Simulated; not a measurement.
## Single-point calculation, with input and output: CuS (part 1 of 2)

The run: single-point calculation of CuS (Cmcm, 12 atoms in the cell). Method and program: DFT PBE, scalar-relativistic, plane waves, PAW, spin-polarised.

The structure derives from an entry of the Crystallography Open Database. Figures and captions count atoms from 1; the log counts them from 0 in places.

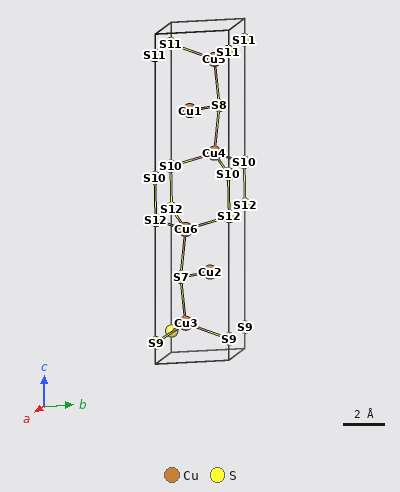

*The structure as given in the input (ball-and-stick view of the cell of the calculation, seen slightly off an axis; atoms are numbered from 1 in the order of the input).*

Near neighbours in the crystal (not all of them lie inside the picture): Cu has 3 S at 2.19 to 2.20 Å; Cu has 4 S at 2.30 to 2.37 Å; S has 5 Cu at 2.19 to 2.37 Å; S has 3 Cu at 2.30 to 2.32 Å and 1 S at 2.12 Å.

## Input
```yaml
crystal:
  lattice:
    - [1.8900345572, -3.3167735544, 0.0]
    - [1.8900345572, 3.3167735544, 0.0]
    - [0.0, 0.0, 16.444187223]
  atoms:
    - { symbol: Cu, position: [0.6132061974, 0.3867938026, 0.75], spin: 1.0 }
    - { symbol: Cu, position: [0.3867938026, 0.6132061974, 0.25], spin: 1.0 }
    - { symbol: Cu, position: [0.6611459905, 0.3388540095, 0.1078299592], spin: -1.0 }
    - { symbol: Cu, position: [0.3388540095, 0.6611459905, 0.6078299592], spin: -1.0 }
    - { symbol: Cu, position: [0.3388540095, 0.6611459905, 0.8921700408], spin: -1.0 }
    - { symbol: Cu, position: [0.6611459905, 0.3388540095, 0.3921700408], spin: -1.0 }
    - { symbol: S, position: [0.7162187745, 0.2837812255, 0.25] }
    - { symbol: S, position: [0.2837812255, 0.7162187745, 0.75] }
    - { symbol: S, position: [0.9946360336, 0.0053639664, 0.0644697261] }
    - { symbol: S, position: [0.0053639664, 0.9946360336, 0.5644697261] }
    - { symbol: S, position: [0.0053639664, 0.9946360336, 0.9355302739] }
    - { symbol: S, position: [0.9946360336, 0.0053639664, 0.4355302739] }
basis:
  ecutwfc: 420
  ecutrho_ratio: 4
kpoints:
  mp_grid: { grid: [8, 8, 2] }
hamiltonian:
  xc: pbe
  pseudopotentials: { kind: paw, frozen_core: stored }
scf:
  occupations: { method: gaussian, width: 0.05 }
  lower_state_search: "off"
output:
  forces: true
  stress: true
  eigenvalues: true
  populations: true
magnetization:
  spin_polarized: true
```

Run on 4 threads of Intel Xeon (Sapphire Rapids), 64 GiB of memory available, shared host.

Launched with:
```bash
dft run input.yaml --threads 4 --pin off --max-ram 10240MiB --backend cpu --events-out ev --progress --plain --runs-dir out
```

## Log
```
Engine: dft, x86_64-unknown-linux-gnu
Pseudopotentials: kind: paw
Pseudopotential: Cu, paw, valence charge 19, recommended cutoff 420 eV (normal), Cu.paw
Pseudopotential: S, paw, valence charge 6, recommended cutoff 420 eV (normal), S.paw
Functional definition: PBE
  parameter kappa = 0.804
  parameter beta = 0.06672455060314922
  exchange = pbe_x(kappa = kappa, mu = beta*pi^2/3)
  correlation = pbe_c(beta = beta)
Crystal: 12 atoms, lattice volume = 206.171 Å³
Basis set: ecut = 420 eV, 4059 PW (Γ), exchange–correlation on 54×54×240 points (8 copies of the dense FFT grid, shifted against one another)
Bands: 94, of which v1, the nominal top of the filled ones, is band 75 counted from 1 (74 counted from 0)
Symmetry: 8 space group operations
Space group: Cmcm (ITA 63), of the structure as read, at distance tolerance 5.9e-5 Å
Magnetic group: BNS 63.457 (UNI 555), of the structure as read, at distance tolerance 5.9e-5 Å
k-points: 42 of 128
Non-local potential: Cu, projectors of the file, l = 0: 3, l = 1: 2, l = 2: 3, l = 3: 1
Non-local potential: S, projectors of the file, l = 0: 2, l = 1: 2, l = 2: 2
PAW form: soft (Blöchl's): semilocal exchange-correlation on the pseudo side does not see the compensation charge
PAW one-centre angular grid: Cu, 590 points (default); XC on 64 Gauss nodes
PAW one-centre angular grid: S, 110 points (default); XC on 64 Gauss nodes
Initial density: superposition of atomic densities (chi_scale 0.1, normalization cell)
Starting moments: Σ|m| = 6 μB on 6 of 12 sites
Initial wavefunctions: pseudopotential atomic-orbital guess
Functional: x = pbe(κ = 0.804, μ = 0.2195149727645171), c = pbe(β = 0.06672455060314922)
SCF iter   1: F=—  HF=-45171.608856 eV  |F-HF|=—  |Δ(HF+E_count)|=         —  Δρ=1.15e-1 (↑8.67e-2 ↓1.15e-1)  dr2=4.94e1  dr2_m=4.91e0  M=-0.729 μB ∫|m|=2.367 μB  β_m=0.30  ethr=3.10e-3  ⟨swp⟩=5.2  Hψ=28628  notcnv=0  defer=282
preconditioner: auto → Kerker (q_TF=auto, 2.587 Å⁻¹)  [metal: Δε(μ)=0.012 eV  Ē_g=8.542 eV  σ=0.050 eV  W_gap=0.13  n_scr=66 (ndim 8)  ℏωp=26.1 eV  f_vac=0.007  D(μ)=7.90/eV (n_scr^D=66)]
spin=Collinear: Kerker preconditioning applied to the charge; magnetization (m = ρ↑ − ρ↓) channel mixes plain (no charge-response kernel on spin).
SCF iter   2: F=—  HF=-45166.959359 eV  |F-HF|=—  |Δ(HF+E_count)|=    4.65e0  Δρ=6.99e-2 (↑6.99e-2 ↓4.72e-2)  dr2=2.12e0  dr2_m=5.80e0  M=-0.003 μB ∫|m|=1.026 μB  β_m=0.30  ethr=3.10e-3  ⟨swp⟩=2.9  Hψ=16395  notcnv=0  defer=1023
SCF iter   3: F=—  HF=-45166.028728 eV  |F-HF|=—  |Δ(HF+E_count)|=   9.31e-1  Δρ=5.05e-2 (↑3.58e-2 ↓5.05e-2)  dr2=2.43e0  dr2_m=3.10e0  M=-0.102 μB ∫|m|=0.895 μB  β_m=0.30  ethr=1.41e-3  ⟨swp⟩=2.5  Hψ=15497  notcnv=0  defer=1032
SCF iter   4: F=—  HF=-45165.633274 eV  |F-HF|=—  |Δ(HF+E_count)|=   3.95e-1  Δρ=3.75e-2 (↑3.75e-2 ↓2.74e-2)  dr2=6.41e-1  dr2_m=1.85e0  M=-0.056 μB ∫|m|=0.703 μB  β_m=0.30  ethr=1.41e-3  ⟨swp⟩=2.2  Hψ=10785  notcnv=0  defer=1032
SCF iter   5: F=—  HF=-45165.654203 eV  |F-HF|=—  |Δ(HF+E_count)|=   2.09e-2  Δρ=2.66e-2 (↑2.66e-2 ↓2.45e-2)  dr2=1.77e-1  dr2_m=1.18e0  M=-0.057 μB ∫|m|=0.485 μB  β_m=0.30  ethr=4.27e-4  ⟨swp⟩=2.1  Hψ=12615  notcnv=0  defer=1024
SCF iter   6: F=—  HF=-45165.791935 eV  |F-HF|=—  |Δ(HF+E_count)|=   1.38e-1  Δρ=2.23e-2 (↑2.23e-2 ↓1.76e-2)  dr2=2.65e-1  dr2_m=6.84e-1  M=-0.053 μB ∫|m|=0.377 μB  β_m=0.30  ethr=1.18e-4  ⟨swp⟩=2.0  Hψ=9972  notcnv=0  defer=1024
Mixer restart at iter 6: flushing history
spin-set hold released at iteration 6 (site moments contracting): the magnetisation degrees of freedom join the quasi-Newton model from the next iteration; the mixer history was flushed
SCF iter   7: F=—  HF=-45165.809294 eV  |F-HF|=—  |Δ(HF+E_count)|=   1.74e-2  Δρ=1.47e-2 (↑1.47e-2 ↓1.40e-2)  dr2=3.77e-2  dr2_m=3.85e-1  M=-0.048 μB ∫|m|=0.308 μB  β_m=0.63  ethr=1.18e-4  ⟨swp⟩=2.0  Hψ=10068  notcnv=0  defer=1024
SCF iter   8: F=—  HF=-45166.012217 eV  |F-HF|=—  |Δ(HF+E_count)|=   2.03e-1  Δρ=1.37e-2 (↑1.37e-2 ↓1.02e-2)  dr2=6.74e-1  dr2_m=2.48e-2  M=-0.018 μB ∫|m|=0.096 μB  β_m=0.49  ethr=2.51e-5  ⟨swp⟩=2.0  Hψ=16037  notcnv=0  defer=1020
SCF iter   9: F=—  HF=-45165.845862 eV  |F-HF|=—  |Δ(HF+E_count)|=   1.66e-1  Δρ=1.33e-3 (↑7.09e-4 ↓1.33e-3)  dr2=7.33e-3  dr2_m=4.75e-4  M=-0.006 μB ∫|m|=0.036 μB  β_m=0.73  ethr=2.51e-5  ⟨swp⟩=2.1  Hψ=13767  notcnv=0  defer=1020
SCF iter  10: F=—  HF=-45165.848857 eV  |F-HF|=—  |Δ(HF+E_count)|=   2.99e-3  Δρ=1.63e-3 (↑1.63e-3 ↓1.45e-3)  dr2=1.21e-2  dr2_m=6.14e-5  M=-0.003 μB ∫|m|=0.016 μB  β_m=0.68  ethr=4.88e-6  ⟨swp⟩=2.0  Hψ=14644  notcnv=0  defer=1020
SCF iter  11: F=—  HF=-45165.847952 eV  |F-HF|=—  |Δ(HF+E_count)|=   9.05e-4  Δρ=8.62e-4 (↑8.17e-4 ↓8.62e-4)  dr2=5.88e-3  dr2_m=8.12e-6  M=-0.001 μB ∫|m|=0.008 μB  β_m=0.63  ethr=4.88e-6  ⟨swp⟩=2.0  Hψ=13472  notcnv=0  defer=1020
SCF iter  12: F=—  HF=-45165.847490 eV  |F-HF|=—  |Δ(HF+E_count)|=   4.62e-4  Δρ=3.29e-4 (↑3.29e-4 ↓3.24e-4)  dr2=1.34e-3  dr2_m=5.20e-7  M=-0.000 μB ∫|m|=0.002 μB  β_m=0.63  ethr=3.92e-6  ⟨swp⟩=1.0  Hψ=6872  notcnv=0  defer=1020
SCF iter  13: F=—  HF=-45165.847450 eV  |F-HF|=—  |Δ(HF+E_count)|=   3.97e-5  Δρ=1.81e-4 (↑1.81e-4 ↓1.71e-4)  dr2=5.32e-4  dr2_m=2.93e-7  M=-0.000 μB ∫|m|=0.001 μB  β_m=0.64  ethr=8.91e-7  ⟨swp⟩=1.0  Hψ=6868  notcnv=0  defer=1020
SCF iter  14: F=—  HF=-45165.847411 eV  |F-HF|=—  |Δ(HF+E_count)|=   3.89e-5  Δρ=3.16e-5 (↑3.16e-5 ↓2.36e-5)  dr2=1.47e-5  dr2_m=3.58e-7  M=0.000 μB ∫|m|=0.001 μB  β_m=0.82  ethr=3.55e-7  ⟨swp⟩=2.3  Hψ=10448  notcnv=0  defer=1020
SCF iter  15: F=—  HF=-45165.847516 eV  |F-HF|=—  |Δ(HF+E_count)|=   1.05e-4  Δρ=2.07e-5 (↑2.07e-5 ↓1.86e-5)  dr2=4.25e-6  dr2_m=3.54e-8  M=0.000 μB ∫|m|=0.001 μB  β_m=0.91  ethr=9.80e-9  ⟨swp⟩=2.0  Hψ=10530  notcnv=0  defer=1020
SCF iter  16: F=—  HF=-45165.847516 eV  |F-HF|=—  |Δ(HF+E_count)|=   4.94e-7  Δρ=4.55e-6 (↑4.39e-6 ↓4.55e-6)  dr2=2.95e-7  dr2_m=9.82e-10  M=0.000 μB ∫|m|=0.000 μB  β_m=0.96  ethr=2.83e-9  ⟨swp⟩=2.4  Hψ=10473  notcnv=0  defer=1020
iter 17 did not close the SCF: its close was put off for a magnetic moment that had not settled (scf_convergence_deferred on its scf_iter line)
SCF iter  17: F=-45165.847516 eV  HF=-45165.847516 eV  |F-HF|=6.67e-8  |Δ(HF+E_count)|=   1.94e-7  Δρ=3.72e-6 (↑3.72e-6 ↓2.82e-6)  dr2=6.91e-8  dr2_m=1.08e-9  M=-0.000 μB ∫|m|=0.000 μB  β_m=0.98  ethr=6.67e-11  ⟨swp⟩=10.4  Hψ=36751  notcnv=0
SCF iter  18: F=-45165.847516 eV  HF=-45165.847516 eV  |F-HF|=9.82e-10  |Δ(HF+E_count)|=  5.97e-10  Δρ=7.56e-7 (↑5.04e-7 ↓7.56e-7)  dr2=2.82e-9  dr2_m=9.64e-11  M=-0.000 μB ∫|m|=0.000 μB  ethr=4.60e-11  ⟨swp⟩=2.0  Hψ=21139  notcnv=0
WARN: the starting moments were not kept: the SCF closed with an absolute magnetisation of 2.3e-5 μB, where they sum to 6 μB in size (6 sites). That is at most 0.1 of that sum. Measured as dr2_m measures the in/out step, that magnetisation stands 3.6e-11 eV from none, at or under the dr2_threshold of 1.0e-7 eV: it is no larger than a step whose dr2_m would equal this threshold. The system may hold no moment; this SCF shows only that its start led to no more than that. To try another start: raise the starting moments (crystal.atoms[].spin, magnetization.per_species, magnetization.initial_magnetization, or on a non-collinear deck that types none of these the spinor_matrix: blocks that start its atoms; where the total moment is fixed, keep their sum and leave initial_magnetization as it is; typed ones take the place of any that the run laid by itself, positive ones on a crystal's lanthanoids without a Hubbard term where scf.initial_density.shell_occupations: [] is typed) or, if the notice of its spin-set hold's release reads "site moments contracting" or "site moments show no strong build", lengthen the hold (scf.mixing.spin_hold: { on: { confirm: 4 } }). Each may lead to a state that holds a moment. A second SCF, from the converged charge density, with the starting moments and any scf.initial_density.shell_occupations laid on it anew, would have followed, and was not run: the deck does not ask for one (magnetization.retry_lost_moments is false, the default). To let it run, set magnetization.retry_lost_moments: true and run the deck again, where that key's refused combinations let it; where memory then withholds it, that run's warning says so.
SCF 1 converged in 18 iterations: F = -45165.847516 eV  dr2 = 2.82e-9
  greatest PAW one-centre occupation: 1.000 electrons in one spin orbital (limit 2), on the Cu atom at site 4 (counted from 0), in its partial waves of l = 0
```

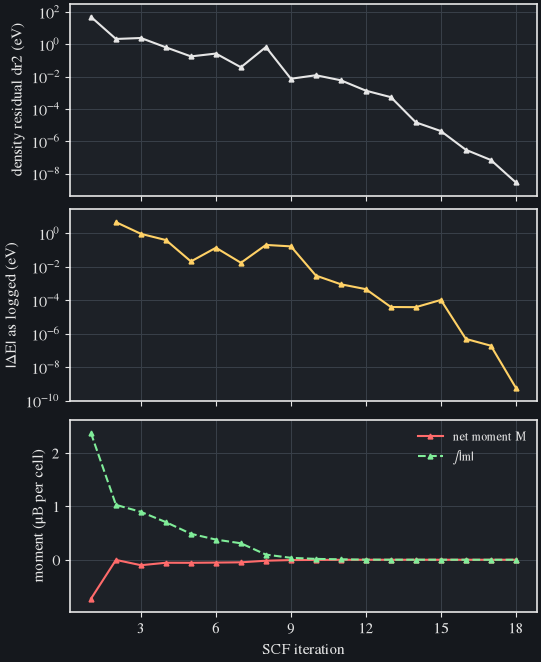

*Convergence of the self-consistent field: density residual dr2, size of the energy change and magnetic moment against the SCF iteration.*

The residual comes down, with one marked jump up, by a factor of about 20, at step 8. The net moment goes from −0.7 to 0.0 μB per cell, and ∫|m| falls to zero.

```
SCF converged after 18 iterations
Magnetization: -0.0000 μB (75.0000 up, 75.0000 down)
Absolute magnetization: 0.0000 μB (∫|ρ↑−ρ↓|, with the PAW one-centre terms)
Spin contamination: 0.0000 ħ² per cell (⟨S²⟩ above its minimum at these occupations)
Per-site moments (μB) at R_I (Å): [(7.955999012413298e-7, 0.9014181288394285), (7.955999011390308e-7, 0.9014181288394285), (-7.71671720976092e-7, 0.9497061493302743), (-7.716717212242948e-7, 0.9497061493302743), (-7.716717213663272e-7, 0.9497061493302743), (-7.716717210085531e-7, 0.9497061493302743), (9.994545961422475e-7, 0.9014181288394285), (9.994545962084137e-7, 0.9014181288394285), (-1.4451317561415277e-6, 0.875118092864085), (-1.4451317561234874e-6, 0.8751180928640847), (-1.4451317560171278e-6, 0.875118092864085), (-1.44513175617267e-6, 0.8751180928640847)]
Free energy (F): -45165.847516 eV
Harris-Foulkes:  -45165.847516 eV  (|F-HF|=9.82e-10)
Internal energy: -45165.844757 eV  (E = F + TS)
E sigma→0 (E₀):  -45165.846137 eV
Entropy (-TS):   -0.002759 eV (-0.230 meV/atom)
Fermi energy:    9.053295 eV
```

The PBE single point behind this (12 atoms in its input) needed 31 s on 4 threads of Intel Xeon Platinum 8488C (Sapphire Rapids). The machine was shared, so the time is rough. The program was a development build.
